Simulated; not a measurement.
# Bands of MoS₂ along high-symmetry lines

MoS₂ in the hexagonal space group P6₃/mmc; a = 3.169 Å and c = 12.324 Å. The bands below were computed with PBE (a plane-wave cutoff of 420 eV and 12 × 12 × 2 k-points). Dots are the computed points. Zero is the top of the valence band.

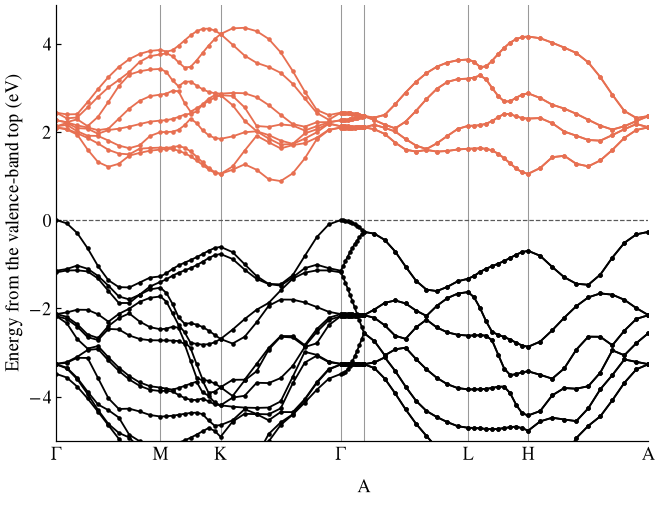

## Exercises

1. Where on the path does the valence band peak?
2. Where is the bottom of the conduction band?
3. Is the gap on this path direct, and how large is it?

## Answers

1. At Γ.
2. Between K and Γ (about 50 % of the way from K).
3. Indirect, 0.88 eV; the smallest vertical gap is 1.65 eV.

PBE as a rule gives too small a gap, so the measured one is probably larger. Spin–orbit coupling isn't included.

Run time: 6.4 s on 4 threads of Intel Xeon Platinum 8488C (Sapphire Rapids), shared host (SCF, bands and DOS, PBE, MoS2, 6 atoms, k-mesh 12×12×2, cutoff 420 eV, dense mesh 18×18×4).
